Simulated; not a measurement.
**BSbN2H4S: molecular dynamics (part 1 of 2)**

BSbN2H4S, computed with UKS BLYP/def2-SVP.

The geometry comes from this level: PBE0-D4/def2-TZVP.

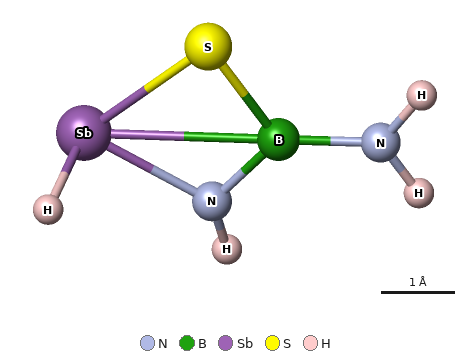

**Figure 1.** The structure as given in the input (ball-and-stick view, seen at a tilt). Sticks mark near contacts. Bond lengths as drawn: B–N 1.40 to 1.42 Å, B–S 1.87 Å, B–Sb 2.69 Å, H–N 1.00 to 1.01 Å, H–Sb 1.73 Å, N–Sb 2.03 Å and S–Sb 2.42 Å.

### Summary

```tsv
quantity	value
outcome	finished
mean temperature over the second half	419 K
trajectory	30 steps, 15 fs
ensemble	nvt_langevin
temperature in the input	700 K
time step	0.5 fs
potential energy (last step)	−21087.8426 eV
SCF solution under orbital rotations (last step)	stable
largest force (length of the vector) (last step)	4.543 eV/Å
dipole moment (last step)	2.26 D
hardware	4 threads of Intel Xeon, 15 GiB of memory available, shared host
wall time	28 s (CPU time 1.7 min)
peak memory	0.43 GiB
```

### Remarks

So short a trajectory is not equilibrated. The logged temperature at the start can lie below the typed one, since it is counted over all degrees of freedom. The temperature stays far from the 700 K of the thermostat over the second half: the run isn't equilibrated.

### The input
```yaml
crystal:
  periodic: [false, false, false]
  atoms:
    - {symbol: N, position_ang: [1.165383, 1.060547, -0.793016]}
    - {symbol: B, position_ang: [0.122310, 0.251410, -0.317168]}
    - {symbol: N, position_ang: [0.209858, -0.888700, 0.528860]}
    - {symbol: Sb, position_ang: [-1.716903, -1.536043, 0.479035]}
    - {symbol: S, position_ang: [-1.668540, 0.545371, -0.763860]}
    - {symbol: H, position_ang: [2.127871, 0.920856, -0.542655]}
    - {symbol: H, position_ang: [1.005352, 1.850143, -1.391181]}
    - {symbol: H, position_ang: [1.036098, -1.399394, 0.789852]}
    - {symbol: H, position_ang: [-2.192829, -0.850591, 1.993133]}
basis:
  gaussian: {orbitals: def2-SVP}
magnetization: {spin_polarized: true, initial_magnetization: 0}
hamiltonian: {xc: {name: BLYP}}
md: {timestep: 0.5 fs, n_steps: 30, ensemble: nvt_langevin, temperature: 700, initial_velocities: maxwell_boltzmann, friction: 0.01, seed: 684}
```

Launched with:
```bash
dft run in.yaml --threads 4 --pin off --events-out ev --progress --plain --max-ram 10444MiB
```

### The program's output
```
Functional definition: BLYP
  name "BLYP"
  cite "Becke, Phys. Rev. A 38, 3098 (1988) doi:10.1103/PhysRevA.38.3098"
  cite "Lee, Yang & Parr, Phys. Rev. B 37, 785 (1988) doi:10.1103/PhysRevB.37.785"
  parameter beta = 0.0042
  parameter a = 0.04918
  parameter b = 0.132
  parameter c = 0.2533
  parameter d = 0.349
  exchange = b88_x(beta = beta)
  correlation = lyp_c(a = a, b = b, c = c, d = d)
1251 factors; their error is unknown
mean field evaluation 1: about -21070.8067 eV, gradient 6.4e1 eV
mean field evaluation 2: about -20894.1637 eV, gradient 1.6e2 eV
mean field evaluation 4: about -21086.7143 eV, gradient 1.6e1 eV
mean field evaluation 8: about -21088.2188 eV, gradient 4.6e-1 eV
mean field evaluation 16: about -21088.1674 eV, gradient 9.0e-4 eV
mean field -21088.16741524 eV, -774.9758584369 hartree, gradient 4.3e-5 eV, S^2 0.000000; 0 other end points of the search recorded, 0 dependent functions left out
the calculation of the forces begins
reference -21088.16776544 eV, -774.9758713063 hartree; 31, 31 occupied and 75, 75 virtual orbitals, 1251 factors
md step     0: t =     0.00 fs  T =   622.2 K  F+E_penalty+E_count = -21088.16741524 eV  E_kin = 0.723856 eV  (34 SCF iters)
these checks for a lower state are left out or cut short: starts, cluster_reference, orbital_swaps, neighbouring_geometries, increment
1251 factors; their error is unknown
mean field -21088.13758181 eV, -774.9747620784 hartree, gradient 1.6e-5 eV, S^2 0.000000; 0 other end points of the search recorded, 0 dependent functions left out
the calculation of the forces begins
reference -21088.13793147 eV, -774.9747749283 hartree; 31, 31 occupied and 75, 75 virtual orbitals, 1251 factors
md step     1: t =     0.50 fs  T =   585.7 K  F+E_penalty+E_count = -21088.13758181 eV  E_kin = 0.681312 eV  (32 SCF iters)
[... from here on the SCF iterations and repeated set-up lines of each step are left out, up to the last step ...]
md step     2: t =     1.00 fs  T =   543.4 K  F+E_penalty+E_count = -21088.07846017 eV  E_kin = 0.632197 eV  (33 SCF iters)
md step     3: t =     1.50 fs  T =   482.8 K  F+E_penalty+E_count = -21088.00784575 eV  E_kin = 0.561703 eV  (33 SCF iters)
md step     4: t =     2.00 fs  T =   442.9 K  F+E_penalty+E_count = -21087.94873900 eV  E_kin = 0.515294 eV  (33 SCF iters)
md step     5: t =     2.50 fs  T =   362.4 K  F+E_penalty+E_count = -21087.91204211 eV  E_kin = 0.421595 eV  (33 SCF iters)
md step     6: t =     3.00 fs  T =   384.6 K  F+E_penalty+E_count = -21087.89476051 eV  E_kin = 0.447367 eV  (33 SCF iters)
md step     7: t =     3.50 fs  T =   362.8 K  F+E_penalty+E_count = -21087.87991595 eV  E_kin = 0.422011 eV  (33 SCF iters)
md step     8: t =     4.00 fs  T =   348.5 K  F+E_penalty+E_count = -21087.85465118 eV  E_kin = 0.405414 eV  (33 SCF iters)
md step     9: t =     4.50 fs  T =   303.2 K  F+E_penalty+E_count = -21087.82073013 eV  E_kin = 0.352716 eV  (33 SCF iters)
md step    10: t =     5.00 fs  T =   266.9 K  F+E_penalty+E_count = -21087.78835339 eV  E_kin = 0.310526 eV  (33 SCF iters)
md step    11: t =     5.50 fs  T =   241.8 K  F+E_penalty+E_count = -21087.75908026 eV  E_kin = 0.281271 eV  (33 SCF iters)
md step    12: t =     6.00 fs  T =   230.6 K  F+E_penalty+E_count = -21087.73881486 eV  E_kin = 0.268276 eV  (33 SCF iters)
md step    13: t =     6.50 fs  T =   235.2 K  F+E_penalty+E_count = -21087.73339016 eV  E_kin = 0.273616 eV  (33 SCF iters)
md step    14: t =     7.00 fs  T =   236.7 K  F+E_penalty+E_count = -21087.74445339 eV  E_kin = 0.275346 eV  (33 SCF iters)
md step    15: t =     7.50 fs  T =   267.1 K  F+E_penalty+E_count = -21087.77404740 eV  E_kin = 0.310708 eV  (33 SCF iters)
md step    16: t =     8.00 fs  T =   331.9 K  F+E_penalty+E_count = -21087.82143304 eV  E_kin = 0.386112 eV  (33 SCF iters)
md step    17: t =     8.50 fs  T =   397.9 K  F+E_penalty+E_count = -21087.87904961 eV  E_kin = 0.462847 eV  (33 SCF iters)
md step    18: t =     9.00 fs  T =   434.1 K  F+E_penalty+E_count = -21087.92518075 eV  E_kin = 0.505055 eV  (33 SCF iters)
md step    19: t =     9.50 fs  T =   459.5 K  F+E_penalty+E_count = -21087.94526560 eV  E_kin = 0.534610 eV  (33 SCF iters)
md step    20: t =    10.00 fs  T =   451.9 K  F+E_penalty+E_count = -21087.93538891 eV  E_kin = 0.525696 eV  (35 SCF iters)
md step    21: t =    10.50 fs  T =   440.2 K  F+E_penalty+E_count = -21087.90478457 eV  E_kin = 0.512155 eV  (33 SCF iters)
md step    22: t =    11.00 fs  T =   422.3 K  F+E_penalty+E_count = -21087.87506217 eV  E_kin = 0.491249 eV  (33 SCF iters)
md step    23: t =    11.50 fs  T =   421.3 K  F+E_penalty+E_count = -21087.87133704 eV  E_kin = 0.490118 eV  (33 SCF iters)
md step    24: t =    12.00 fs  T =   440.2 K  F+E_penalty+E_count = -21087.89396424 eV  E_kin = 0.512073 eV  (33 SCF iters)
md step    25: t =    12.50 fs  T =   451.9 K  F+E_penalty+E_count = -21087.91992780 eV  E_kin = 0.525738 eV  (33 SCF iters)
md step    26: t =    13.00 fs  T =   463.4 K  F+E_penalty+E_count = -21087.92993472 eV  E_kin = 0.539036 eV  (33 SCF iters)
md step    27: t =    13.50 fs  T =   456.9 K  F+E_penalty+E_count = -21087.92215914 eV  E_kin = 0.531555 eV  (33 SCF iters)
md step    28: t =    14.00 fs  T =   441.3 K  F+E_penalty+E_count = -21087.90094281 eV  E_kin = 0.513381 eV  (33 SCF iters)
md step    29: t =    14.50 fs  T =   400.7 K  F+E_penalty+E_count = -21087.87098306 eV  E_kin = 0.466190 eV  (33 SCF iters)
these checks for a lower state are left out or cut short: starts, cluster_reference, orbital_swaps, neighbouring_geometries, increment
1251 factors; their error is unknown
mean field -21087.84226211 eV, -774.9639092797 hartree, gradient 2.4e-5 eV, S^2 0.000000; 0 other end points of the search recorded, 0 dependent functions left out
the calculation of the forces begins
reference -21087.84260817 eV, -774.9639219971 hartree; 31, 31 occupied and 75, 75 virtual orbitals, 1251 factors
1251 factors; their error is unknown
mean field evaluation 256: about -21087.8423 eV, gradient 2.4e-5 eV
mean field -21087.84226211 eV, -774.9639092796 hartree, gradient 2.4e-5 eV, S^2 0.000000; 1 other end points of the search recorded, 0 dependent functions left out
the calculation of the forces begins
reference -21087.84260817 eV, -774.9639219971 hartree; 31, 31 occupied and 75, 75 virtual orbitals, 1251 factors
md step    30: t =    15.00 fs  T =   430.7 K  F+E_penalty+E_count = -21087.84226211 eV  E_kin = 0.501085 eV  (35 SCF iters)
```

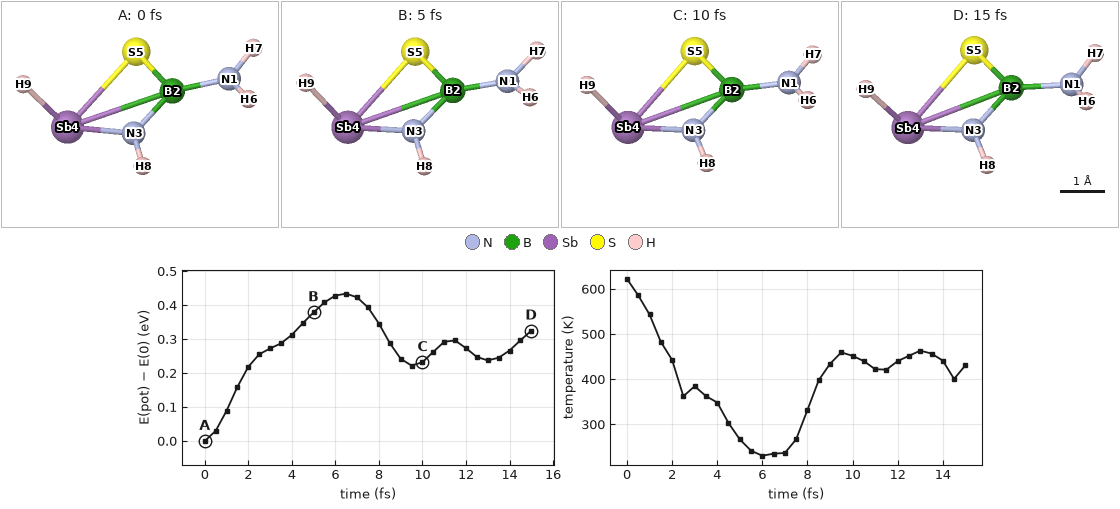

**Figure 2.** Frames of the molecular dynamics (ball-and-stick, seen at a tilt) above the curves, on which the letters mark them. The trajectory kept here has 31 frames over 15 fs. The temperature starts at 622 K, ranges from 231 to 622 K and averages 419 K over the second half. The potential energy ends 0.325 eV above its first value. After an unweighted best fit of the last frame on the first, the root-mean-square displacement is 0.12 Å.

```
Total energy: -21087.84260817 eV, -774.9639219971 hartree
Atom 0 at     1.278991     0.959439    -0.828337 Å, force    -3.997906     1.281411    -1.736114 eV/Å
Atom 1 at     0.073923     0.311192    -0.303696 Å, force     2.283473    -0.281059    -0.078126 eV/Å
Atom 2 at     0.200757    -0.807864     0.587872 Å, force     1.058282    -0.251869     0.169665 eV/Å
Atom 3 at    -1.720199    -1.532715     0.474813 Å, force    -0.541693    -1.236304     0.543915 eV/Å
Atom 4 at    -1.733125     0.555977    -0.765635 Å, force     0.070950     1.037509    -0.558160 eV/Å
Atom 5 at     2.192721     0.872712    -0.430098 Å, force     0.781399     0.254654     0.074234 eV/Å
Atom 6 at     0.997739     1.716104    -1.549947 Å, force     1.531426    -1.176687     1.452394 eV/Å
Atom 7 at     1.089680    -1.330853     0.746757 Å, force    -0.742622     0.337413    -0.138072 eV/Å
Atom 8 at    -2.026545    -0.878431     2.055494 Å, force    -0.443308     0.034932     0.270263 eV/Å
Dipole moment:     0.348011    -0.310713     0.065782 e Å
```

### Trajectory as extended XYZ (Å, eV, eV/Å), 31 frames, from step=0 to step=30
```
9
Properties=species:S:1:pos:R:3:forces:R:3 step=0 time_fs=0.0 energy=-21088.16741 temperature=622.2
N     1.1654    1.0605   -0.7930   -0.1372  -0.1067   0.0324
B     0.1223    0.2514   -0.3172    0.0631   0.1202  -0.0400
N     0.2099   -0.8887    0.5289    0.5688   0.2545   0.1288
Sb   -1.7169   -1.5360    0.4790   -1.0952  -1.4663   0.1369
S    -1.6685    0.5454   -0.7639   -0.4591   0.9260  -0.6568
H     2.1279    0.9209   -0.5427    0.7042  -0.0798   0.1657
H     1.0054    1.8501   -1.3912   -0.0766   0.5735  -0.4280
H     1.0361   -1.3994    0.7899    0.6053  -0.3730   0.2102
H    -2.1928   -0.8506    1.9931   -0.1733   0.1517   0.4507
9
Properties=species:S:1:pos:R:3:forces:R:3 step=1 time_fs=0.5 energy=-21088.13758 temperature=585.7
N     1.1631    1.0529   -0.7922    0.8202  -0.6433   0.5756
B     0.1265    0.2549   -0.3145   -0.3165  -0.0643   0.0066
N     0.2056   -0.8841    0.5284    1.0441  -0.0813   0.3370
Sb   -1.7164   -1.5358    0.4785   -1.1440  -1.4334   0.2018
S    -1.6705    0.5446   -0.7633   -0.4105   0.9563  -0.6725
H     2.1369    0.9275   -0.5404    0.2811  -0.1246   0.1306
H     1.0229    1.8270   -1.3812   -0.3280   1.4120  -1.0799
H     1.0394   -1.4035    0.7879    0.2341  -0.1356   0.0915
H    -2.1817   -0.8402    1.9953   -0.1805   0.1142   0.4094
9
Properties=species:S:1:pos:R:3:forces:R:3 step=2 time_fs=1.0 energy=-21088.07846 temperature=543.4
N     1.1612    1.0453   -0.7914    1.7515  -1.0952   1.0671
B     0.1305    0.2581   -0.3118   -0.6921  -0.2317   0.0463
N     0.2012   -0.8794    0.5275    1.5190  -0.4396   0.5550
Sb   -1.7159   -1.5356    0.4780   -1.1984  -1.3945   0.2726
S    -1.6726    0.5440   -0.7629   -0.3630   0.9841  -0.6867
H     2.1474    0.9335   -0.5382   -0.1676  -0.1704   0.0845
H     1.0385    1.8067   -1.3736   -0.5278   2.1646  -1.6733
H     1.0425   -1.4085    0.7864   -0.1359   0.1097  -0.0258
H    -2.1708   -0.8301    1.9984   -0.1857   0.0729   0.3602
9
Properties=species:S:1:pos:R:3:forces:R:3 step=3 time_fs=1.5 energy=-21088.00785 temperature=482.8
N     1.1597    1.0377   -0.7901    2.5686  -1.2923   1.3640
B     0.1346    0.2609   -0.3091   -1.0704  -0.3844   0.0821
N     0.1969   -0.8747    0.5266    1.9456  -0.7881   0.7653
Sb   -1.7154   -1.5355    0.4777   -1.2550  -1.3492   0.3554
S    -1.6747    0.5433   -0.7624   -0.3184   1.0113  -0.7011
H     2.1576    0.9400   -0.5356   -0.5603  -0.2267   0.0492
H     1.0527    1.7906   -1.3695   -0.6625   2.6719  -2.0871
H     1.0452   -1.4135    0.7846   -0.4606   0.3317  -0.1261
H    -2.1606   -0.8200    2.0028   -0.1870   0.0257   0.2983
9
Properties=species:S:1:pos:R:3:forces:R:3 step=4 time_fs=2.0 energy=-21087.94874 temperature=442.9
N     1.1583    1.0300   -0.7885    3.2226  -1.0460   1.3090
B     0.1384    0.2633   -0.3067   -1.4494  -0.5305   0.1235
N     0.1929   -0.8700    0.5257    2.3210  -1.1210   0.9638
Sb   -1.7151   -1.5352    0.4774   -1.3044  -1.3015   0.4495
S    -1.6766    0.5425   -0.7616   -0.2812   1.0412  -0.7202
H     2.1658    0.9477   -0.5340   -0.8468  -0.3008   0.0414
H     1.0654    1.7802   -1.3710   -0.7285   2.7558  -2.1834
H     1.0481   -1.4173    0.7832   -0.7464   0.5283  -0.2118
H    -2.1507   -0.8099    2.0084   -0.1869  -0.0254   0.2283
9
Properties=species:S:1:pos:R:3:forces:R:3 step=5 time_fs=2.5 energy=-21087.91204 temperature=362.4
N     1.1573    1.0223   -0.7871    3.6826  -0.3669   0.8844
B     0.1418    0.2653   -0.3047   -1.8167  -0.6626   0.1646
N     0.1894   -0.8656    0.5248    2.6415  -1.4230   1.1417
Sb   -1.7149   -1.5349    0.4772   -1.3449  -1.2565   0.5436
S    -1.6787    0.5417   -0.7606   -0.2480   1.0700  -0.7386
H     2.1708    0.9556   -0.5338   -0.9930  -0.3853   0.0658
H     1.0767    1.7766   -1.3775   -0.7435   2.4025  -1.9375
H     1.0513   -1.4201    0.7817   -0.9915   0.6967  -0.2824
H    -2.1409   -0.8013    2.0147   -0.1866  -0.0750   0.1583
9
Properties=species:S:1:pos:R:3:forces:R:3 step=6 time_fs=3.0 energy=-21087.89476 temperature=384.6
N     1.1570    1.0147   -0.7857    3.9634   0.6533   0.1459
B     0.1450    0.2668   -0.3027   -2.1620  -0.7529   0.1854
N     0.1863   -0.8610    0.5244    2.8854  -1.6978   1.3025
Sb   -1.7147   -1.5348    0.4769   -1.3755  -1.2110   0.6319
S    -1.6806    0.5408   -0.7597   -0.2171   1.0954  -0.7549
H     2.1726    0.9614   -0.5347   -1.0135  -0.4617   0.1111
H     1.0862    1.7803   -1.3883   -0.7225   1.6724  -1.3845
H     1.0534   -1.4221    0.7793   -1.1712   0.8241  -0.3297
H    -2.1317   -0.7937    2.0210   -0.1869  -0.1219   0.0923
9
Properties=species:S:1:pos:R:3:forces:R:3 step=7 time_fs=3.5 energy=-21087.87992 temperature=362.8
N     1.1573    1.0071   -0.7843    4.0960   1.8134  -0.7448
B     0.1477    0.2680   -0.3007   -2.4749  -0.7958   0.1813
N     0.1837   -0.8561    0.5244    3.0270  -1.9184   1.4353
Sb   -1.7145   -1.5348    0.4766   -1.3995  -1.1615   0.7237
S    -1.6825    0.5400   -0.7590   -0.1904   1.1179  -0.7706
H     2.1718    0.9656   -0.5355   -0.9316  -0.5218   0.1666
H     1.0933    1.7892   -1.4027   -0.6843   0.7542  -0.6723
H     1.0538   -1.4211    0.7754   -1.2566   0.8829  -0.3415
H    -2.1233   -0.7861    2.0277   -0.1858  -0.1709   0.0223
9
Properties=species:S:1:pos:R:3:forces:R:3 step=8 time_fs=4.0 energy=-21087.85465 temperature=348.5
N     1.1583    0.9999   -0.7829    4.0977   2.8786  -1.6007
B     0.1498    0.2690   -0.2987   -2.7552  -0.8223   0.1735
N     0.1817   -0.8516    0.5248    3.0407  -2.0323   1.5101
Sb   -1.7141   -1.5347    0.4763   -1.4152  -1.1140   0.8137
S    -1.6843    0.5390   -0.7586   -0.1663   1.1377  -0.7832
H     2.1684    0.9685   -0.5364   -0.7515  -0.5660   0.2332
H     1.0977    1.8003   -1.4179   -0.6438  -0.1125   0.0092
H     1.0523   -1.4160    0.7692   -1.2208   0.8479  -0.3084
H    -2.1143   -0.7799    2.0351   -0.1855  -0.2172  -0.0473
```
